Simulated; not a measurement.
# Quasiparticle gap of CaSnO3 (R-3)

How far does one-shot GW move the HSE06 gap of CaSnO3 (R-3)?

Main program and level: unnamed code; HSE06, then G0W0 on it, plane waves, PAW.

## (1) Starting point

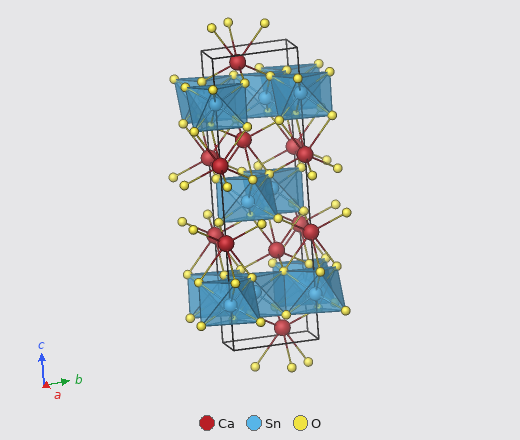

The cell as given, slightly off an axis (calcium red, tin blue, oxygen yellow). This picture shows the conventional cell, with its axes. Some periodic images of atoms are drawn too.

The cell and positions come from the Crystallography Open Database and are kept as given unless a step says otherwise. The default PAW set here is soft_2. Its files were made with PBE.

## (2) The starting point: HSE06

HSE06 mixes in a quarter of exact exchange at short range.

This step: DFT, HSE06, plane waves, PAW.

File input.yaml:

```yaml
crystal:
  lattice:
    - [2.7435189152, 1.5839713842, 5.0955018022]
    - [-2.7435189152, 1.5839713842, 5.0955018022]
    - [0.0, -3.1679427685, 5.0955018022]
  atoms:
    - { symbol: Ca, position: [0.633, 0.633, 0.633] }
    - { symbol: Ca, position: [0.367, 0.367, 0.367] }
    - { symbol: Sn, position: [0.8447, 0.8447, 0.8447] }
    - { symbol: Sn, position: [0.1553, 0.1553, 0.1553] }
    - { symbol: O, position: [0.8, 0.04, 0.447] }
    - { symbol: O, position: [0.04, 0.447, 0.8] }
    - { symbol: O, position: [0.447, 0.8, 0.04] }
    - { symbol: O, position: [0.2, 0.96, 0.553] }
    - { symbol: O, position: [0.96, 0.553, 0.2] }
    - { symbol: O, position: [0.553, 0.2, 0.96] }
kpoints:
  mp_grid: { grid: [4, 4, 4] }
  band_path:
    path:
      - [0.0, 0.0, 0.0]
      - [-0.5, -0.5, -0.5]
      - [-0.5, -0.23108797, -0.76891203]
      - [-0.23108797, 0.23108797, -0.5]
      - [0.0, 0.0, -0.5]
      - [0.0, 0.36554398, -0.36554398]
      - [-0.36554398, 0.0, -0.63445602]
      - [-0.5, 0.0, -0.5]
      - [0.1666666667, 0.3333333333, -0.1666666667]
    npoints: 1
hamiltonian:
  xc: hse06
scf:
  occupations: { method: fixed }
  n_extra_bands: 7
output:
  eigenvalues: true
  write_density: true
  write_potential: true
  elf: true
  volumetric_format: npy
```

On the command line:

```
> dft run input.yaml --threads 3 --pin off --max-ram 64512MiB --backend cuda --events-out ev --progress --plain --runs-dir out --devices 1 --max-vram 24GiB  # rebuilt from the run's record
```

Numbers of over 12 decimals in the logs are rounded to 6 here.

The log of the run:

```text
scf.n_extra_bands = 7 over 42 filled bands (N_el = 84.0): the run solves 49 bands
GPUs: using 1 of 1 available (devices: 1).
Engine: dft, x86_64-unknown-linux-gnu
Pseudopotentials: kind: paw
Pseudopotential: Ca, paw, valence charge 10, recommended cutoff 420 eV (normal), Ca.paw
Pseudopotential: Sn, paw, valence charge 14, recommended cutoff 420 eV (normal), Sn.paw
Pseudopotential: O, paw, valence charge 6, recommended cutoff 420 eV (normal), O.paw
Functional definition: HSE06
  parameter a = 0.25
  parameter omega = 0.11/bohr
  exchange = pbe_x - a*pbe_x_sr(omega) + a*exact_x_sr(omega)
  correlation = pbe_c
davidson cushion auto → on  (no smearing: the cushion is to keep the highest requested band from converging to the state above it; pin scf.eigensolver.cushion to override)
device memory: the entry about to start is reckoned to put 3.4 GiB on a device that reports 72.6 GiB free (of which the cap on the GPU budget leaves the run 24.0 GiB)
GPU FFT provider: cuFFT
GPU libraries: cuBLAS 13.8.2, cuFFT 12.4.0, cuSOLVER 12.3.4
Crystal: 10 atoms, lattice volume = 132.860 Å³
Basis set: ecut = 420 eV, 2579 PW (Γ)
Bands: 49, of which v1, the nominal top of the filled ones, is band 42 counted from 1 (41 counted from 0)
Symmetry: 6 space group operations
Space group: R-3 (ITA 148), of the structure as read, at distance tolerance 5.1e-5 Å
k-points: 14 of 64
Non-local potential: Ca, projectors of the file, l = 0: 3, l = 1: 2, l = 2: 2
Non-local potential: Sn, projectors of the file, l = 0: 2, l = 1: 2, l = 2: 2, l = 3: 2
Non-local potential: O, projectors of the file, l = 0: 2, l = 1: 2, l = 2: 1
PAW form: soft (Blöchl's): semilocal exchange-correlation on the pseudo side does not see the compensation charge
PAW frozen core: Ca, regenerated for the run's functional, and the local potential with it (the file was generated under x = pbe(κ = 0.804, μ = 0.219515), c = pbe(β = 0.066725))
PAW frozen core: Sn, regenerated for the run's functional, and the local potential with it (the file was generated under x = pbe(κ = 0.804, μ = 0.219515), c = pbe(β = 0.066725))
PAW frozen core: O, regenerated for the run's functional, and the local potential with it (the file was generated under x = pbe(κ = 0.804, μ = 0.219515), c = pbe(β = 0.066725))
PAW one-centre angular grid: Ca, 110 points (default); XC on 64 Gauss nodes
PAW one-centre angular grid: Sn, 590 points (default); XC on 64 Gauss nodes
PAW one-centre angular grid: O, 110 points (default); XC on 96 Gauss nodes
Initial density: superposition of atomic densities (neutral atoms: chi_scale 0, normalization atom), corrected by the library's trained network
Initial wavefunctions: pseudopotential atomic-orbital guess
GPU buffer pool allocated for 91125 grid points (all kernels)
GPU transforms: local potential and band sums: pruned to the plane-wave sphere, on 45×45×45
Functional: x = pbe(κ = 0.804, μ = 0.219515), c = pbe(β = 0.066725), warm-up for x = pbe(κ = 0.804, μ = 0.219515) + 0.25 (exact − pbe) at short range (hse, ω = 0.207870 Å⁻¹), c = pbe(β = 0.066725); HSE06 as pw.x's `hse` composes it (authors' and Libxc's form: `xc: wpbeh`)
SCF iter   1: F=—  HF=-19093.724871 eV  |F-HF|=—  |Δ(HF+E_count)|=         —  Δρ=1.35e-3  dr2=1.23e-3  ethr=1.77e-3  ⟨swp⟩=10.5  Hψ=3813  notcnv=0
preconditioner: auto → none  [insulator: Δε(μ)=3.443 eV  Ē_g=17.577 eV  n_scr=34 (ndim 8)  ℏωp=28.8 eV  f_vac=0.048]
SCF iter   2: F=-19093.729520 eV  HF=-19093.729361 eV  |F-HF|=1.59e-4  |Δ(HF+E_count)|=   4.49e-3  Δρ=8.22e-4  dr2=5.03e-4  ethr=1.46e-6  ⟨swp⟩=5.5  Hψ=2913  notcnv=0  defer=1
SCF 1 stopped early in 2 iterations: F = -19093.729520 eV  dr2 = 5.03e-4
  greatest PAW one-centre occupation: 0.996 electrons in one spin orbital (limit 2), on the Sn atom at site 3 (counted from 0), in its partial waves of l = 2
device memory: the entry about to start is reckoned to put 4.0 GiB on a device that reports 74.3 GiB free (of which the cap on the GPU budget leaves the run 24.0 GiB)
GPU FFT provider: cuFFT
GPU libraries: cuBLAS 13.8.2, cuFFT 12.4.0, cuSOLVER 12.3.4
Initial density: handed on by an earlier stage of this run
Initial wavefunctions: those handed on with the density
GPU buffer pool allocated for 91125 grid points (all kernels)
GPU transforms: local potential and band sums: pruned to the plane-wave sphere, on 45×45×45
Functional: x = pbe(κ = 0.804, μ = 0.219515) + 0.25 (exact − pbe) at short range (hse, ω = 0.207870 Å⁻¹), c = pbe(β = 0.066725); HSE06 as pw.x's `hse` composes it (authors' and Libxc's form: `xc: wpbeh`)
Exchange kernel: α = 0.2500, screened, ω = 0.2079 Å⁻¹, Wigner–Seitz truncation, v(0) = 1046.2774 eV·Å³, q-mesh 4×4×4, nearest image of the exchange supercell L = 21.95 Å, pair-density grid 25×25×25, without the augmentation charges, whose exchange is taken in its separable form by FFT convolution over the k-point mesh (sized by the pseudopotential files, 32×32×40 at the most), smooth part of the exact exchange by density-matrix convolution in up to 4.12 GiB of GPU memory as planned if the GPU has room (build and FFT work areas not counted)
Frozen-core exchange: fock
SCF iter   1: F=—  HF=-19102.710983 eV  |F-HF|=—  |Δ(HF+E_count)|=         —  Δρ=8.93e-3  dr2=9.10e-2  ethr=5.99e-6  ⟨swp⟩=9.0  Hψ=3674  notcnv=0
preconditioner: auto → none  [insulator: Δε(μ)=5.048 eV  Ē_g=20.307 eV  n_scr=34 (ndim 8)  ℏωp=28.8 eV  f_vac=0.047]
SCF iter   2: F=—  HF=-19102.683370 eV  |F-HF|=—  |Δ(HF+E_count)|=   2.76e-2  Δρ=5.35e-3  dr2=1.68e-2  ethr=5.99e-6  ⟨swp⟩=5.0  Hψ=2645  notcnv=0
SCF iter   3: F=—  HF=-19102.720495 eV  |F-HF|=—  |Δ(HF+E_count)|=   3.71e-2  Δρ=2.68e-3  dr2=8.59e-3  ethr=5.99e-6  ⟨swp⟩=5.0  Hψ=2261  notcnv=0
iter 4 solved again at ethr=2.00e-7 eV; its pass at ethr=5.99e-6 eV (dr2=1.68e-4 eV) is discarded
SCF iter   4: F=—  HF=-19102.717765 eV  |F-HF|=—  |Δ(HF+E_count)|=   2.73e-3  Δρ=4.23e-4  dr2=3.11e-4  ethr=2.00e-7  ⟨swp⟩=3.1  Hψ=3480  notcnv=0
SCF iter   5: F=—  HF=-19102.718945 eV  |F-HF|=—  |Δ(HF+E_count)|=   1.18e-3  Δρ=5.20e-4  dr2=3.29e-4  ethr=2.00e-7  ⟨swp⟩=5.7  Hψ=2189  notcnv=0
SCF iter   6: F=-19102.718834 eV  HF=-19102.718846 eV  |F-HF|=1.23e-5  |Δ(HF+E_count)|=   9.90e-5  Δρ=1.06e-4  dr2=2.03e-5  ethr=2.00e-7  ⟨swp⟩=4.0  Hψ=2124  notcnv=0
SCF 2 stopped early in 6 iterations: F = -19102.718834 eV  dr2 = 2.03e-5
  greatest PAW one-centre occupation: 0.996 electrons in one spin orbital (limit 2), on the Ca atom at site 1 (counted from 0), in its partial waves of l = 0
hybrid outer 1: dexx = +4.518e-2 eV, tail = 2.16e-4 eV
GPU FFT provider: cuFFT
GPU libraries: cuBLAS 13.8.2, cuFFT 12.4.0, cuSOLVER 12.3.4
GPU buffer pool allocated for 91125 grid points (all kernels)
GPU transforms: local potential and band sums: pruned to the plane-wave sphere, on 45×45×45
Exchange kernel: α = 0.2500, screened, ω = 0.2079 Å⁻¹, Wigner–Seitz truncation, v(0) = 1046.2774 eV·Å³, q-mesh 4×4×4, nearest image of the exchange supercell L = 21.95 Å, pair-density grid 25×25×25, without the augmentation charges, whose exchange is taken in its separable form by FFT convolution over the k-point mesh (sized by the pseudopotential files, 32×32×40 at the most), smooth part of the exact exchange by density-matrix convolution in up to 4.12 GiB of GPU memory as planned if the GPU has room (build and FFT work areas not counted)
Frozen-core exchange: fock
SCF iter   1: F=—  HF=-19102.717596 eV  |F-HF|=—  |Δ(HF+E_count)|=         —  Δρ=7.43e-5  dr2=6.27e-6  ethr=1.29e-6  ⟨swp⟩=4.6  Hψ=1662  notcnv=0
preconditioner: auto → none  [insulator: Δε(μ)=5.038 eV  Ē_g=20.249 eV  n_scr=34 (ndim 8)  ℏωp=28.8 eV  f_vac=0.055]
iter 2 solved again at ethr=4.02e-10 eV; its pass at ethr=6.55e-9 eV (dr2=3.37e-7 eV) is discarded
SCF iter   2: F=—  HF=-19102.717599 eV  |F-HF|=—  |Δ(HF+E_count)|=   3.69e-6  Δρ=2.65e-5  dr2=6.46e-7  ethr=4.02e-10  ⟨swp⟩=2.0  Hψ=4042  notcnv=0
SCF iter   3: F=—  HF=-19102.717603 eV  |F-HF|=—  |Δ(HF+E_count)|=   3.95e-6  Δρ=9.88e-6  dr2=1.13e-7  ethr=4.02e-10  ⟨swp⟩=6.8  Hψ=2809  notcnv=0  defer=7
SCF iter   4: F=-19102.717603 eV  HF=-19102.717603 eV  |F-HF|=5.19e-9  |Δ(HF+E_count)|=   5.96e-8  Δρ=3.95e-6  dr2=1.18e-8  ethr=1.29e-10  ⟨swp⟩=4.0  Hψ=2200  notcnv=0
SCF 3 converged in 4 iterations: F = -19102.717603 eV  dr2 = 1.18e-8
hybrid outer 2: dexx = +3.547e-6 eV, tail = 1.15e-7 eV, Δε = 2.92e-3 eV (about 9.41e-5 eV left of the loop's levels)
device memory: the entry about to start is reckoned to put 1.3 GiB on a device that reports 61.9 GiB free (of which the cap on the GPU budget leaves the run 24.0 GiB)
NSCF: frozen V_eff on 9 k-points
hybrid SCF converged: 2 outer / 10 inner (+2 warm-up), last move |dexx| = 3.55e-6 eV, tail = 1.15e-7 eV
Stability not checked: this state was not tested for a lower state beside it, because the functional holds exact exchange (a hybrid, or Hartree-Fock), whose exchange loop this test does not read (fock_operator; see scf.lower_state_search)
Free energy (F): -19102.717603 eV
Frozen-core exchange: fock
Harris-Foulkes:  -19102.717603 eV  (|F-HF|=5.19e-9)
Internal energy: -19102.717603 eV  (E = F + TS)
E sigma→0 (E₀):  -19102.717603 eV
Fermi energy:    6.584071 eV
--- Per-component energies (eV) ---
  E_band       = -536.388343
  E_kinetic    = 2005.853025
  E_local      = -5359.791794  (includes V_loc(G=0)·N_el)
  E_nonlocal   = 348.909597
  E_hartree    = 2420.209039
  E_xc         = -1175.161502
  E_vxc        = -875.948936  (∫ρ·V_xc dr)
  E_exx        = -249.517289  (= α·E_x^exact, valence–valence)
  E_paw        = -11034.164200  (= ΣΔE_a)
  E_vpaw       = -996.807184  (= ΣTr[D̂ρ^β])
  E_aug_tail   = 0.014530  (compensation charges beyond the density's cutoff)
  E_ewald      = -6059.122345
  E_core_change = 0.053336  (= ΣΔE_core)
  E_smearing   = -0.000000  (= −TS)
  E_closure    = 0.000000  (closes the sum)
  Σ components = -19102.717603   (vs F -19102.717603, Δ=0.00e0)
--- Band table (eV; the first three rows and the last of 14) ---
  k-point 0: bands = [... 38 lower, 6.2279, 6.2379, 6.2915, 6.2915, 11.6223, 15.1801, 15.4512, 15.4512, ... 3 higher]
  k-point 1: bands = [... 38 lower, 6.2380, 6.2739, 6.3731, 6.5108, 12.6948, 14.8961, 15.1313, 15.2706, ... 3 higher]
  k-point 2: bands = [... 38 lower, 6.3185, 6.3497, 6.3691, 6.3711, 14.1140, 14.7260, 15.1608, 15.2088, ... 3 higher]
  k-point 13: bands = [... 38 lower, 6.3972, 6.3972, 6.3981, 6.3981, 13.1335, 14.8588, 15.6715, 15.6715, ... 3 higher]
```

Elapsed: 30 s, on 1 × NVIDIA H100 80GB HBM3 (shared by 3 runs) with 3 threads of AMD EPYC 7R13 (Zen 3), shared host; peak memory 1.6 GiB; 64 s of CPU time.

Numbers from this step:

```
gap                     : 5.028 eV
valence top at          : k = (0.167, 0.333, -0.167)
conduction bottom at    : Γ
least direct gap        : 5.331 eV
exact-exchange fraction : 0.25
```

Over mesh and listed points the gap is 5.028 eV, from k = (0.167, 0.333, -0.167) to k = Γ. The least direct gap found is 5.331 eV, at k = Γ. On the 4×4×4 mesh alone the same run gives 5.038 eV, so that mesh misses an edge of HSE06: 5.038 − 5.028 = +0.010 eV.

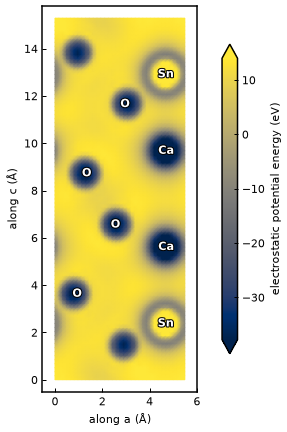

Electrostatic potential energy in the ac plane of the conventional cell at fractional y = 0.000, with atoms of Ca and Sn and O within 0.2 Å of it. With pseudopotentials it is smooth inside the atoms' cores, unlike the true potential. The map starts off the cell's origin, so that atoms lie inside it.

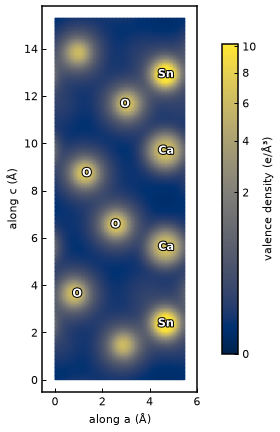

Valence density in the ac plane of the conventional cell at fractional y = 0.000, with atoms of Ca and Sn and O within 0.2 Å of it. It is the smooth field of the valence electrons, not physical close to the nuclei. The map starts off the cell's origin, so that atoms lie inside it. The colour scale is stretched toward low values.

(Continued in part 2 of 2.)

[Paths, hosts, dates, memory and timing lines, banners, echoed tables and standing remarks are left out of the program output.]

[Logs are printed without paths, hosts, clocks, repeated set-up lines and the standing remarks that a program may print on its own settings, such as how far it seeks lower states.]

[Runs of the session that timed out or met a known fault of the program may be left out.]

[Cells called generated may have been cut or substituted from an entry of the Crystallography Open Database or the Materials Project.]

[Hosts, paths, dates, database ids (printed as entryN), source tags and the programs' standing remarks are cut or masked in the printed files.]

[Where an RPA ε∞ is given, it is that of the G0W0 mesh and is not shown converged in it. Names of k-points follow the symmetry that the program found, which can be lower than the space group named. Band edges on a path are those of the sampled points; other points can move an edge, and change direct to indirect where valleys lie close.]

[Hybrid gaps are those of their k-mesh and are not shown converged in it.]
